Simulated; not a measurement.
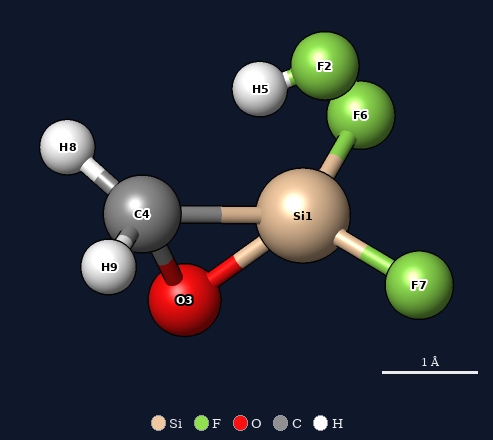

Fig. 1: The starting structure (ball-and-stick view, seen at a tilt; atoms are numbered from 1 in the order of the input). Bond lengths as drawn: C–H 1.10 Å, C–O 1.51 Å, C–Si 1.80 Å, F–H 0.73 Å, F–Si 1.58 Å and O–Si 1.61 Å.

**CH₃F₃OSi: geometry relaxation**

- system: CH₃F₃OSi
- method: RKS PBE0-D4/def2-TZVP

The geometry is a transition state displaced along its imaginary mode. The reaction was set up to form F2–H5 and Si1–C4 and to break Si1–F2 and C4–H5 (atoms counted from 1 in the order of the input); sticks are drawn by distance alone. Figures and captions count atoms from 1; the log counts them from 0 in places.

Input
```yaml
crystal:
  periodic: [false, false, false]
  atoms:
    - {symbol: Si, position_ang: [-0.769513, -0.347191, -0.270341]}
    - {symbol: F, position_ang: [-0.414938, 0.569707, 1.747212]}
    - {symbol: O, position_ang: [0.168556, -0.569159, -1.554858]}
    - {symbol: C, position_ang: [0.964533, 0.111664, -0.470435]}
    - {symbol: H, position_ang: [0.193007, 0.598634, 1.348056]}
    - {symbol: F, position_ang: [-1.295104, -1.623662, 0.505980]}
    - {symbol: F, position_ang: [-1.998868, 0.642747, -0.399288]}
    - {symbol: H, position_ang: [1.824299, -0.489520, -0.134209]}
    - {symbol: H, position_ang: [1.328128, 1.106780, -0.772218]}
basis:
  gaussian: {orbitals: def2-TZVP}
hamiltonian: {xc: pbe0, dispersion: d4}
relax: {f_tol: 0.005, max_steps: 200}
```

Command:
```bash
dft run in.yaml --threads 8 --pin off --events-out ev --progress --plain --max-ram 19148MiB
```

Log
```
Functional definition: PBE0
  name "PBE0"
  cite "Adamo & Barone, J. Chem. Phys. 110, 6158 (1999) doi:10.1063/1.478522"
  cite "Perdew, Burke & Ernzerhof, Phys. Rev. Lett. 77, 3865 (1996) doi:10.1103/PhysRevLett.77.3865"
  parent pbe
  parameter a = 0.25
  parameter kappa = 0.804
  parameter beta = 0.06672455060314922
  exchange = (1 - a)*pbe_x(kappa = kappa, mu = beta*pi^2/3) + a*exact_x
  correlation = pbe_c(beta = beta)
1199 factors; their error is unknown
mean field evaluation 1: about -19145.2734 eV, gradient 6.9e1 eV
mean field evaluation 2: about -19138.5347 eV, gradient 9.5e1 eV
mean field evaluation 4: about -19152.6467 eV, gradient 3.5e0 eV
mean field evaluation 8: about -19152.7294 eV, gradient 4.1e-1 eV
mean field evaluation 16: about -19152.7296 eV, gradient 7.5e-5 eV
mean field -19152.72955274 eV, -703.8498288767 hartree, gradient 1.8e-5 eV, S^2 0.000000; 0 other end points of the search recorded, 0 dependent functions left out
the calculation of the forces begins
reference -19152.72957761 eV, -703.8498297907 hartree; 29, 29 occupied and 181, 181 virtual orbitals, 1199 factors
relax step   1: F+E_penalty+E_count = -19152.87549842 eV  Δ(F+E_penalty+E_count) = +0.000e0 eV  max|allowed force component| = 2.131e1 eV/Å  Δτ_max = 0.0000 Å  (30 SCF iters, accepted)
these checks for a lower state are left out or cut short: starts, cluster_reference, orbital_swaps, neighbouring_geometries, increment
1199 factors; their error is unknown
mean field -19154.93135884 eV, -703.9307437587 hartree, gradient 8.3e-6 eV, S^2 0.000000; 0 other end points of the search recorded, 0 dependent functions left out
[... from here on the field's lines of each further geometry are left out, up to the last ...]
relax step   2: F+E_penalty+E_count = -19155.07954530 eV  Δ(F+E_penalty+E_count) = -2.204e0 eV  max|allowed force component| = 7.035e-1 eV/Å  Δτ_max = 0.1975 Å  (37 SCF iters, accepted)
relax step   3: F+E_penalty+E_count = -19155.11575941 eV  Δ(F+E_penalty+E_count) = -3.621e-2 eV  max|allowed force component| = 6.344e-1 eV/Å  Δτ_max = 0.1177 Å  (33 SCF iters, accepted)
relax step   4: F+E_penalty+E_count = -19155.15279452 eV  Δ(F+E_penalty+E_count) = -3.704e-2 eV  max|allowed force component| = 5.052e-1 eV/Å  Δτ_max = 0.1955 Å  (32 SCF iters, accepted)
relax step   5: F+E_penalty+E_count = -19155.16190419 eV  Δ(F+E_penalty+E_count) = -9.110e-3 eV  max|allowed force component| = 7.240e-1 eV/Å  Δτ_max = 0.1942 Å  (32 SCF iters, accepted)
relax step   6: F+E_penalty+E_count = -19155.16536865 eV  Δ(F+E_penalty+E_count) = -3.464e-3 eV  max|allowed force component| = 5.697e-1 eV/Å  Δτ_max = 0.0364 Å  (33 SCF iters, accepted)
relax step   7: F+E_penalty+E_count = -19155.16907498 eV  Δ(F+E_penalty+E_count) = -3.706e-3 eV  max|allowed force component| = 6.021e-1 eV/Å  Δτ_max = 0.0854 Å  (32 SCF iters, accepted)
relax step   8: F+E_penalty+E_count = -19155.17407678 eV  Δ(F+E_penalty+E_count) = -5.002e-3 eV  max|allowed force component| = 4.411e-1 eV/Å  Δτ_max = 0.0886 Å  (32 SCF iters, accepted)
relax step   9: F+E_penalty+E_count = -19155.17747690 eV  Δ(F+E_penalty+E_count) = -3.400e-3 eV  max|allowed force component| = 2.948e-2 eV/Å  Δτ_max = 0.0727 Å  (32 SCF iters, accepted)
relax step  10: F+E_penalty+E_count = -19155.17752226 eV  Δ(F+E_penalty+E_count) = -4.535e-5 eV  max|allowed force component| = 2.152e-1 eV/Å  Δτ_max = 0.0666 Å  (33 SCF iters, accepted)
relax step  11: F+E_penalty+E_count = -19155.17803951 eV  Δ(F+E_penalty+E_count) = -5.173e-4 eV  max|allowed force component| = 4.482e-2 eV/Å  Δτ_max = 0.0134 Å  (33 SCF iters, accepted)
relax step  12: F+E_penalty+E_count = -19155.17813952 eV  Δ(F+E_penalty+E_count) = -1.000e-4 eV  max|allowed force component| = 1.370e-2 eV/Å  Δτ_max = 0.0073 Å  (34 SCF iters, accepted)
relax step  13: F+E_penalty+E_count = -19155.17816376 eV  Δ(F+E_penalty+E_count) = -2.424e-5 eV  max|allowed force component| = 6.864e-3 eV/Å  Δτ_max = 0.0096 Å  (33 SCF iters, accepted)
the calculation of the forces begins
reference -19155.03256618 eV, -703.9344630596 hartree; 29, 29 occupied and 181, 181 virtual orbitals, 1199 factors
relax step  14: F+E_penalty+E_count = -19155.17817083 eV  Δ(F+E_penalty+E_count) = -7.072e-6 eV  max|allowed force component| = 2.190e-3 eV/Å  Δτ_max = 0.0066 Å  (35 SCF iters, accepted)
1199 factors; their error is unknown
mean field evaluation 128: about -19155.0325 eV, gradient 2.2e-2 eV
```

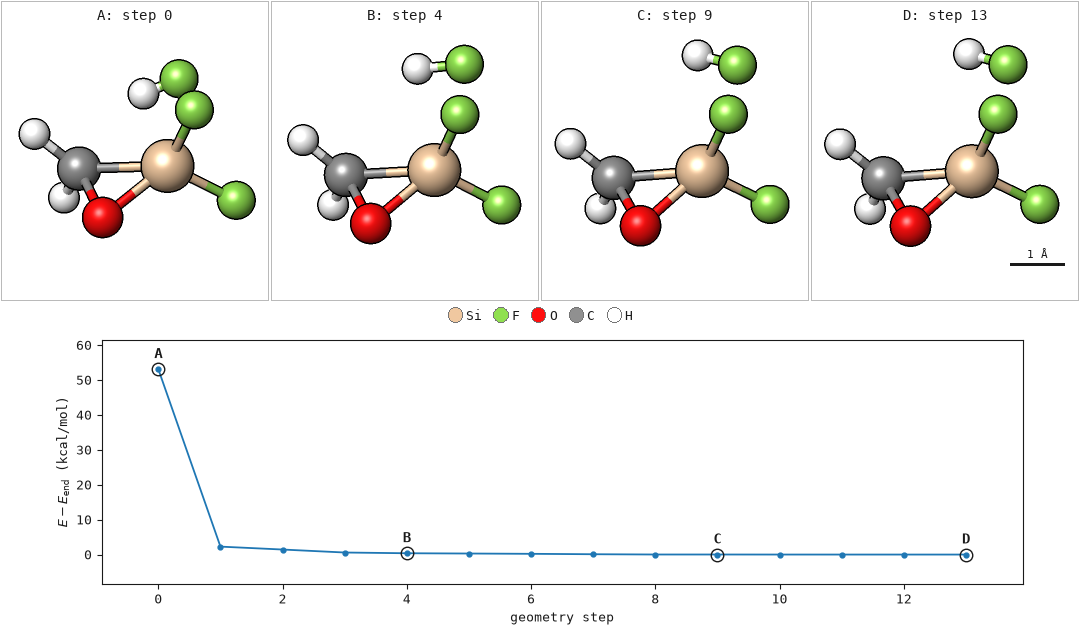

Fig. 2: Frames of the relaxation (ball-and-stick view, seen at a tilt) above the curves, on which the letters mark them (the first geometry is step 0 here and step 1 in the log).

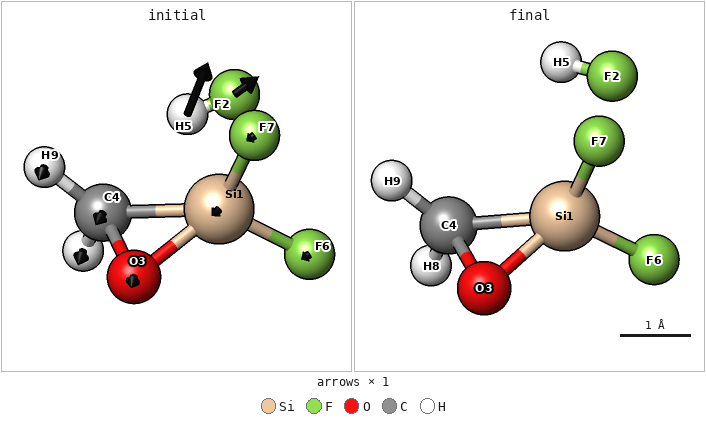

Fig. 3: Before (left) and after (right) the relaxation, at one scale (ball-and-stick view, seen at a tilt). The black arrows give the displacements, at true length. Over 13 geometry steps the energy falls by 53.1 kcal/mol. The largest force component goes from 21 to 0.0022 eV/Å. H5 moves most after the best rigid fit: 1.00 Å. By element the largest moves are H 1.00 Å, F 0.45 Å, C 0.25 Å, O 0.22 Å, Si 0.15 Å. Among the contacts that change: F2–H5 0.728 → 0.923 Å, Si1–C4 1.805 → 1.780 Å, Si1–O3 1.606 → 1.621 Å, O3–C4 1.508 → 1.523 Å. Among the angles that change: H8–C4–H9 108.6° → 112.9°, Si1–C4–H8 125.3° → 123.0°. (Atoms are counted from 1 in the order of the input.)

```
mean field -19155.03253986 eV, -703.9344620923 hartree, gradient 8.4e-6 eV, S^2 0.000000; 1 other end points of the search recorded, 0 dependent functions left out
the calculation of the forces begins
reference -19155.03256618 eV, -703.9344630596 hartree; 29, 29 occupied and 181, 181 virtual orbitals, 1199 factors
Total energy: -19155.17819715 eV, -703.9398148992 hartree
Atom 0 at    -0.697353    -0.375083    -0.396105 Å, force    -0.000565    -0.000486    -0.000447 eV/Å
Atom 1 at    -0.679392     0.627068     2.103424 Å, force    -0.001079    -0.000551    -0.000515 eV/Å
Atom 2 at     0.140530    -0.657445    -1.755309 Å, force     0.000567     0.000138    -0.000333 eV/Å
Atom 3 at     1.007352     0.029579    -0.708537 Å, force     0.001038     0.000211    -0.001765 eV/Å
Atom 4 at     0.162907     0.962673     2.274303 Å, force     0.001162     0.000641     0.000625 eV/Å
Atom 5 at    -1.199059    -1.627212     0.408086 Å, force    -0.001012     0.002190    -0.000215 eV/Å
Atom 6 at    -1.899714     0.630563    -0.492785 Å, force     0.000214    -0.001919     0.001344 eV/Å
Atom 7 at     1.833666    -0.604295    -0.393513 Å, force     0.000029    -0.000110     0.000640 eV/Å
Atom 8 at     1.331163     1.014153    -1.039665 Å, force    -0.000354    -0.000113     0.000667 eV/Å
Dipole moment:     0.543423     0.348742     0.445550 e Å
```

Trajectory as extended XYZ (Å, eV, eV/Å), 11 of the 14 frames kept, from step=1 to step=14
```
9
Properties=species:S:1:pos:R:3:forces:R:3 step=1 energy=-19152.87550
Si   -0.7695   -0.3472   -0.2703   -0.6364  -0.1101   0.2269
F    -0.4149    0.5697    1.7472  -21.3100  -0.7820  14.5742
O     0.1686   -0.5692   -1.5549    0.0923  -0.2358  -0.6631
C     0.9645    0.1117   -0.4704    0.6054   0.1113  -0.1858
H     0.1930    0.5986    1.3481   21.3086   1.3076 -13.2570
F    -1.2951   -1.6237    0.5060    0.2274   0.3594  -0.4195
F    -1.9989    0.6427   -0.3993    0.4492  -0.3653  -0.1309
H     1.8243   -0.4895   -0.1342   -0.4114  -0.0056  -0.1273
H     1.3281    1.1068   -0.7722   -0.3251  -0.2793  -0.0176
9
Properties=species:S:1:pos:R:3:forces:R:3 step=2 energy=-19155.07955
Si   -0.7518   -0.3460   -0.2812   -0.7035  -0.0878   0.3323
F    -0.5544    0.5819    1.8866    0.4386   0.1446   0.0222
O     0.1648   -0.5830   -1.5866    0.1018  -0.0728  -0.2624
C     0.9785    0.0987   -0.5139    0.3500   0.1173   0.0237
H     0.2825    0.6683    1.4527   -0.4222   0.0056   0.3415
F    -1.2817   -1.6264    0.4733    0.2283   0.2108  -0.2576
F    -1.9825    0.6302   -0.4283    0.3464  -0.1746  -0.1041
H     1.8216   -0.5140   -0.1808   -0.1832  -0.0286  -0.0650
H     1.3230    1.0903   -0.8220   -0.1561  -0.1145  -0.0307
9
Properties=species:S:1:pos:R:3:forces:R:3 step=4 energy=-19155.15280
Si   -0.7388   -0.3614   -0.3301    0.1303  -0.0324  -0.1835
F    -0.6003    0.6302    2.0431    0.5052   0.0898  -0.1668
O     0.1631   -0.6105   -1.6539    0.0115  -0.0148  -0.0460
C     0.9876    0.0727   -0.5859   -0.1941  -0.0230   0.0933
H     0.2744    0.7819    1.7443   -0.4961  -0.0654   0.2208
F    -1.2508   -1.6414    0.4160    0.0076  -0.0145   0.0639
F    -1.9527    0.6178   -0.4870   -0.0131   0.0528   0.0368
H     1.8105   -0.5548   -0.2495    0.0239   0.0052  -0.0100
H     1.3071    1.0653   -0.8972    0.0247   0.0024  -0.0085
9
Properties=species:S:1:pos:R:3:forces:R:3 step=5 energy=-19155.16190
Si   -0.7360   -0.3764   -0.3696    0.2965   0.0193  -0.1816
F    -0.6189    0.6479    2.1031    0.7147   0.1529  -0.1751
O     0.1650   -0.6268   -1.6965   -0.0735  -0.0253  -0.0067
C     0.9840    0.0573   -0.6214   -0.1586  -0.0233   0.0649
H     0.2779    0.8556    1.9239   -0.7240  -0.1581   0.1690
F    -1.2373   -1.6505    0.3919   -0.0571  -0.0273   0.0706
F    -1.9411    0.6146   -0.5134   -0.0754   0.0328   0.0466
H     1.8052   -0.5717   -0.2851    0.0381   0.0159   0.0058
H     1.3013    1.0499   -0.9331    0.0392   0.0131   0.0065
9
Properties=species:S:1:pos:R:3:forces:R:3 step=6 energy=-19155.16537
Si   -0.7286   -0.3740   -0.3694    0.2649   0.0094  -0.1850
F    -0.6358    0.6454    2.1082    0.5697   0.1204  -0.1398
O     0.1601   -0.6310   -1.7031   -0.0418  -0.0113   0.0044
C     0.9892    0.0537   -0.6348   -0.1705  -0.0192   0.0821
H     0.2603    0.8617    1.9553   -0.5631  -0.1227   0.1289
F    -1.2290   -1.6446    0.3979   -0.0604  -0.0530   0.0815
F    -1.9323    0.6189   -0.5068   -0.0930   0.0528   0.0389
H     1.8099   -0.5756   -0.2996    0.0507   0.0012  -0.0014
H     1.3062    1.0455   -0.9477    0.0434   0.0225  -0.0097
9
Properties=species:S:1:pos:R:3:forces:R:3 step=7 energy=-19155.16908
Si   -0.7194   -0.3671   -0.3594    0.2196   0.0076  -0.1532
F    -0.6412    0.6190    2.0467   -0.6021  -0.1722   0.0361
O     0.1505   -0.6343   -1.7039   -0.0323  -0.0275  -0.0434
C     0.9955    0.0499   -0.6493   -0.1509  -0.0069   0.0985
H     0.2332    0.8845    2.0330    0.5850   0.1839   0.0065
F    -1.2242   -1.6366    0.4111   -0.0318  -0.0277   0.0564
F    -1.9269    0.6249   -0.4929   -0.0515   0.0362   0.0307
H     1.8181   -0.5806   -0.3187    0.0314   0.0065  -0.0171
H     1.3145    1.0404   -0.9667    0.0328   0.0002  -0.0144
9
Properties=species:S:1:pos:R:3:forces:R:3 step=9 energy=-19155.17748
Si   -0.7059   -0.3732   -0.3848   -0.0027  -0.0115  -0.0295
F    -0.6658    0.6237    2.0810    0.0035   0.0042   0.0079
O     0.1453   -0.6492   -1.7377   -0.0010   0.0069   0.0201
C     1.0009    0.0381   -0.6826   -0.0050  -0.0012  -0.0184
H     0.1975    0.9346    2.1820   -0.0090  -0.0006   0.0055
F    -1.2113   -1.6310    0.4080    0.0049   0.0028   0.0055
F    -1.9121    0.6265   -0.4934    0.0044   0.0038   0.0047
H     1.8270   -0.5936   -0.3630    0.0052  -0.0038   0.0022
H     1.3246    1.0242   -1.0097   -0.0004  -0.0007   0.0020
9
Properties=species:S:1:pos:R:3:forces:R:3 step=10 energy=-19155.17752
Si   -0.7016   -0.3749   -0.3926   -0.0064  -0.0101  -0.0181
F    -0.6718    0.6250    2.0916    0.2089   0.0839   0.0445
O     0.1427   -0.6543   -1.7491    0.0000   0.0091   0.0218
C     1.0039    0.0332   -0.6976    0.0271  -0.0287  -0.0042
H     0.1808    0.9551    2.2430   -0.2152  -0.0836  -0.0388
F    -1.2061   -1.6297    0.4059    0.0068   0.0063   0.0014
F    -1.9066    0.6272   -0.4949    0.0084   0.0005   0.0035
H     1.8312   -0.6002   -0.3799   -0.0300   0.0228  -0.0107
H     1.3276    1.0186   -1.0265    0.0003  -0.0004   0.0006
9
Properties=species:S:1:pos:R:3:forces:R:3 step=11 energy=-19155.17804
Si   -0.7006   -0.3768   -0.3980    0.0119   0.0209   0.0448
F    -0.6749    0.6275    2.1011   -0.0017   0.0003   0.0016
O     0.1433   -0.6558   -1.7534   -0.0040  -0.0113  -0.0249
C     1.0051    0.0312   -0.7028   -0.0114   0.0008   0.0135
H     0.1732    0.9574    2.2538    0.0006   0.0009   0.0019
F    -1.2024   -1.6278    0.4079   -0.0008  -0.0038  -0.0146
F    -1.9030    0.6290   -0.4932    0.0002  -0.0069  -0.0124
H     1.8310   -0.6016   -0.3847    0.0030  -0.0033  -0.0037
H     1.3284    1.0168   -1.0308    0.0023   0.0023  -0.0063
9
Properties=species:S:1:pos:R:3:forces:R:3 step=13 energy=-19155.17816
Si   -0.6980   -0.3752   -0.3957    0.0011   0.0010   0.0017
F    -0.6782    0.6270    2.1020   -0.0008  -0.0002   0.0003
O     0.1406   -0.6570   -1.7544    0.0069   0.0011  -0.0034
C     1.0067    0.0301   -0.7069    0.0023   0.0005  -0.0004
H     0.1656    0.9611    2.2684    0.0003   0.0004   0.0007
F    -1.1998   -1.6275    0.4077   -0.0030  -0.0022   0.0029
F    -1.9004    0.6302   -0.4930   -0.0042   0.0015   0.0012
H     1.8331   -0.6035   -0.3911   -0.0013  -0.0007  -0.0015
H     1.3305    1.0149   -1.0372   -0.0012  -0.0014  -0.0014
9
Properties=species:S:1:pos:R:3:forces:R:3 step=14 energy=-19155.17817
Si   -0.6974   -0.3751   -0.3961   -0.0006  -0.0005  -0.0004
F    -0.6794    0.6271    2.1034   -0.0011  -0.0006  -0.0005
O     0.1405   -0.6574   -1.7553    0.0006   0.0001  -0.0003
C     1.0074    0.0296   -0.7085    0.0010   0.0002  -0.0018
H     0.1629    0.9627    2.2743    0.0012   0.0006   0.0006
F    -1.1991   -1.6272    0.4081   -0.0010   0.0022  -0.0002
F    -1.8997    0.6306   -0.4928    0.0002  -0.0019   0.0013
H     1.8337   -0.6043   -0.3935    0.0000  -0.0001   0.0006
H     1.3312    1.0142   -1.0397   -0.0004  -0.0001   0.0007
```

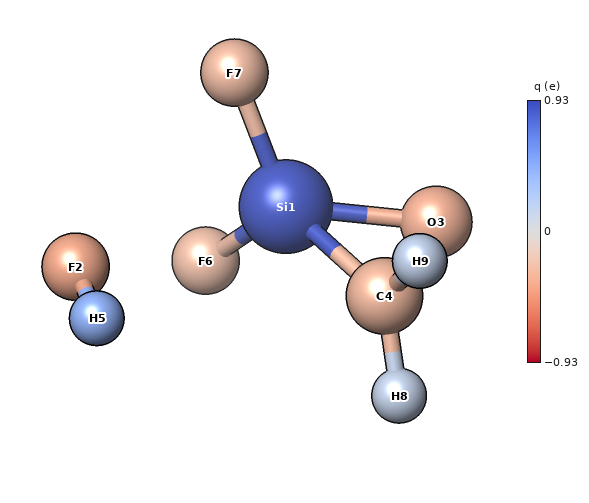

Fig. 4: Mulliken charges, as the colour of each atom (ball-and-stick view, seen at a tilt; atoms are numbered from 1 in the order of the input; Mulliken charges depend strongly on the basis). By element: Si +0.89, F −0.38 to −0.28, O −0.36, C −0.29 and H +0.14 to +0.41 e.

Summary

```tsv
quantity	value
outcome	converged
total energy	−19155.1782 eV
mean-field energy	−19155.0326 eV
dispersion energy	−0.1456 eV
SCF solution under orbital rotations	stable
largest force (length of the vector) at the end	0.002 eV/Å
dipole moment	3.77 D
hardware	8 threads of Oxide Virtual Turin-like, 27 GiB of memory available, shared host
wall time	34 s (CPU time 2.9 min)
peak memory	0.58 GiB
```
